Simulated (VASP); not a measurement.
# Ba2N: convergence with the precision settings and smearing, part 4 of 4

How sensitive are energy, pressure and forces of Ba2N to the precision settings and smearing? The series runs use LDA. The start is a cell from a database of measured crystal structures.

VASP 6.6.1; LDA; plane waves and PAW (Ba_sv, N).

Still holding for the runs below: This run has no spin polarisation. Its electron count is odd, so without a moment it is a metal by construction. The k-mesh is coarse for a metal.

So far. Step 20 (Smearing: ISMEAR = 2, SIGMA = 0.5): Against the run before the energy at zero width moves by -1.92 meV an atom and the pressure by +0.01 GPa, after 14 cycles in 15 s. The entropy term T·S comes to 0.34 meV an atom in size.

### 21. Smearing: ISMEAR = -5

Input file INCAR:

```
SYSTEM = Ba2N
PREC = Accurate
ENCUT = 520
EDIFF = 1E-06
NELM = 100
ISMEAR = -5
SIGMA = 0.05
LREAL = .FALSE.
ALGO = Normal
GGA = CA
NBANDS = 18
LORBIT = 11
LWAVE = .FALSE.
LCHARG = .FALSE.
KPAR = 4
ISIF = 2
```

Input file POSCAR:

```
Ba2N
1.0
   -4.0290000000      0.0000000000      0.0000000000
    2.0145000000     -3.4892163519      0.0000000000
    2.0145000000      1.1630721173      7.4750000000
Ba N
2 1
Direct
    0.5329400000      0.2664700000      0.7994100000
    0.4670600000      0.7335300000      0.2005900000
    0.0000000000      0.0000000000      0.0000000000
```

Input file KPOINTS:

```
Automatic mesh
0
Gamma
7 7 7
0 0 0
```

Potentials, in the order of the species: Ba_sv and N (PBE family, release 64).

Started as:

```sh
mpirun -np 4 vasp_std
```

Log:

```text
[... set-up lines as in an earlier step ...]
 entering main loop
       N       E                     dE             d eps       ncg     rms          rms(c)
DAV:   1     0.165783493654E+03    0.16578E+03   -0.10726E+04  1584   0.117E+03
DAV:   2    -0.825084986047E+01   -0.17403E+03   -0.17054E+03  2180   0.232E+02
DAV:   3    -0.206742805313E+02   -0.12423E+02   -0.12314E+02  2082   0.673E+01
DAV:   4    -0.210795706206E+02   -0.40529E+00   -0.40469E+00  2544   0.101E+01
[...]
DAV:  14    -0.151668783874E+02   -0.49453E-05   -0.38995E-06  1886   0.113E-02    0.287E-03
DAV:  15    -0.151668749329E+02    0.34546E-05   -0.13906E-06  1102   0.548E-03    0.101E-03
DAV:  16    -0.151668759146E+02   -0.98174E-06   -0.22933E-07   964   0.288E-03
   1 F= -.15166876E+02 E0= -.15166876E+02  d E =0.000000E+00
 -----------------------------------------------------------------------------
|                                                                             |
|           W    W    AA    RRRRR   N    N  II  N    N   GGGG   !!!           |
|           W    W   A  A   R    R  NN   N  II  NN   N  G    G  !!!           |
|           W    W  A    A  R    R  N N  N  II  N N  N  G       !!!           |
|           W WW W  AAAAAA  RRRRR   N  N N  II  N  N N  G  GGG   !            |
|           WW  WW  A    A  R   R   N   NN  II  N   NN  G    G                |
|           W    W  A    A  R    R  N    N  II  N    N   GGGG   !!!           |
|                                                                             |
|     Tetrahedron method does not include variations of the Fermi             |
|     occupations, so forces and stress will be inaccurate. We suggest        |
|     using a different smearing scheme ISMEAR = 1 or 2 for metals in         |
|     relaxations.                                                            |
|                                                                             |
 -----------------------------------------------------------------------------
```

Elapsed: 15 s, on 4 MPI ranks of Intel Xeon 6975P-C (Granite Rapids), shared host; peak memory 0.92 GiB; 54 s of CPU time.

From OUTCAR (step 21):

```text
  Total       -1.5910530     -1.5910530     -1.0730278     -0.0000000      0.0000000      0.0000000
  in kB      -24.2582159    -24.2582159    -16.3600715     -0.0000000      0.0000000      0.0000000
  external PRESSURE =     -21.6255011 kB  Pullay stress =       0.0000000 kB

 POSITION                                       TOTAL-FORCE (eV/Angst)
 -----------------------------------------------------------------------------------
      0.00000      0.00000      5.97559        -0.000000      0.000000      0.317559
      0.00000     -2.32614      1.49941         0.000000     -0.000000     -0.317559
      0.00000      0.00000      0.00000         0.000000     -0.000000      0.000000
 -----------------------------------------------------------------------------------
    total drift:                               -0.000000     -0.000000     -0.000000

  FREE ENERGIE OF THE ION-ELECTRON SYSTEM (eV)
  ---------------------------------------------------
  free  energy   TOTEN  =       -15.1668759146 eV

  energy  without entropy=      -15.1668759146  energy(sigma->0) =      -15.16687591

[... 2 parts as in an earlier step ...]

[... 1 further part left out ...]
[key lines of the parts left out:]
E-fermi :   2.3651
```

With tetrahedra the forces and stress of a metal are not exact derivatives of the energy.

Against the first of the series the energy at zero width moves by -1.72 meV an atom and the pressure by +0.19 GPa, after 16 cycles in 15 s.

### 22. The smearing series as a table

This step: convergence of LDA results with the smearing; plane waves and PAW (VASP 6.6.1).

This step runs nothing: it gathers the runs above.

One cell and one 7×7×7 mesh. Free energy against width, by row:

```csv
Fermi-Dirac width σ (eV),free energy less that at the narrowest width (meV/atom)
0.01,0
0.05,-2.98
0.1,-10.89
0.2,-39.07
0.5,-245.6
```

Differences are taken from the run with ISMEAR = -1, SIGMA = 0.01. Results of the series, by row:

```csv
setting,status,energy less the reference (meV/atom),pressure (GPa),largest force difference (meV/Å),SCF cycles,wall time (s)
"ISMEAR = -1, SIGMA = 0.01",converged,0,-2.356,0,16,10.4
"ISMEAR = -1, SIGMA = 0.05",converged,-0.284,-2.282,8.564,15,9.8
"ISMEAR = -1, SIGMA = 0.1",converged,-1.09,-2.26,12.18,14,9.6
"ISMEAR = -1, SIGMA = 0.2",converged,-2.735,-2.239,12.51,15,10
"ISMEAR = -1, SIGMA = 0.5",converged,18.63,-1.637,143.1,15,9.8
"ISMEAR = 2, SIGMA = 0.01",converged,0.08195,-2.383,1.361,14,11.6
"ISMEAR = 2, SIGMA = 0.05",converged,-0.01834,-2.367,0.071,14,10.4
"ISMEAR = 2, SIGMA = 0.1",converged,-0.1229,-2.333,11.99,14,11
"ISMEAR = 2, SIGMA = 0.2",converged,0.158,-2.282,13.18,15,12.2
"ISMEAR = 2, SIGMA = 0.5",converged,-1.766,-2.269,12.41,14,14.8
ISMEAR = -5,converged,-1.718,-2.163,16.36,16,15.4
```

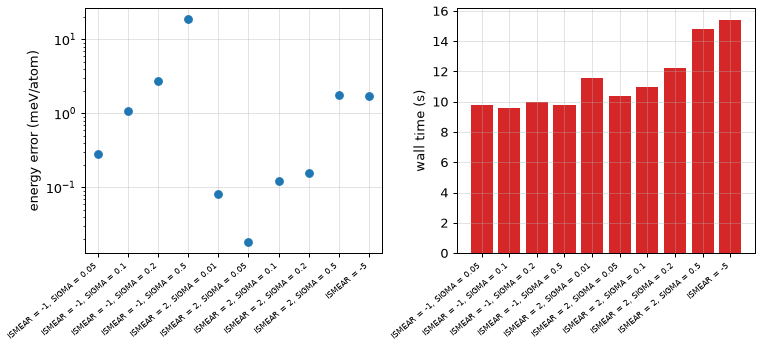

The energy error in size, against the reference run (errors under 0.01 are drawn at 0.01), and the wall time by setting.

### 23. Results

```json
{"spread of the pressure over the precision settings": "0.00293 GPa", "spread of the energy over the precision settings": "0.124 meV/atom", "spread of the pressure over the smearing": "0.745 GPa", "spread of the energy over the smearing": "21.4 meV/atom"}
```

What this shows: Among the precision settings, PREC = Low moves the energy most against PREC = Accurate (-0.1 meV an atom). The fastest converged run is PREC = Low, at 5 s against 11 s; on a shared host such times are rough. LREAL = Auto is slower here: projection in real space pays only in large cells. LASPH acts on gradient terms inside the spheres, which LDA lacks, so this test can't show its weight. The usual rule keeps the entropy term T·S under 1 meV an atom, which holds up to a width of 0.01 eV for Fermi-Dirac and 0.5 eV for second-order Methfessel-Paxton. That rule is made for Methfessel-Paxton; with the other schemes the zero-width estimate is the energy to use. Farthest in energy from the narrowest smearing lies ISMEAR = -1, SIGMA = 0.5 (+18.6 meV an atom, +0.72 GPa, 143.1 meV/Å in forces). On a fixed mesh a narrow width is not the exact answer for a metal: it samples the Fermi surface more noisily.

[Lines on the potential files, build, host, timing and source positions are cut from VASP's logs without a mark.]

[Logs are printed without paths, hosts, clocks, repeated set-up lines and the standing remarks that a program may print on its own settings, such as how far it seeks lower states.]

[Hosts, paths, dates, database ids (printed as entryN), source tags and the programs' standing remarks are cut or masked in the printed files.]

[A measured line is paired with the nearest computed mode of its activity, which favours agreement.]

[In band tables of VASP the shares of atoms and orbitals are scaled to a sum of 1 inside the atoms' spheres.]
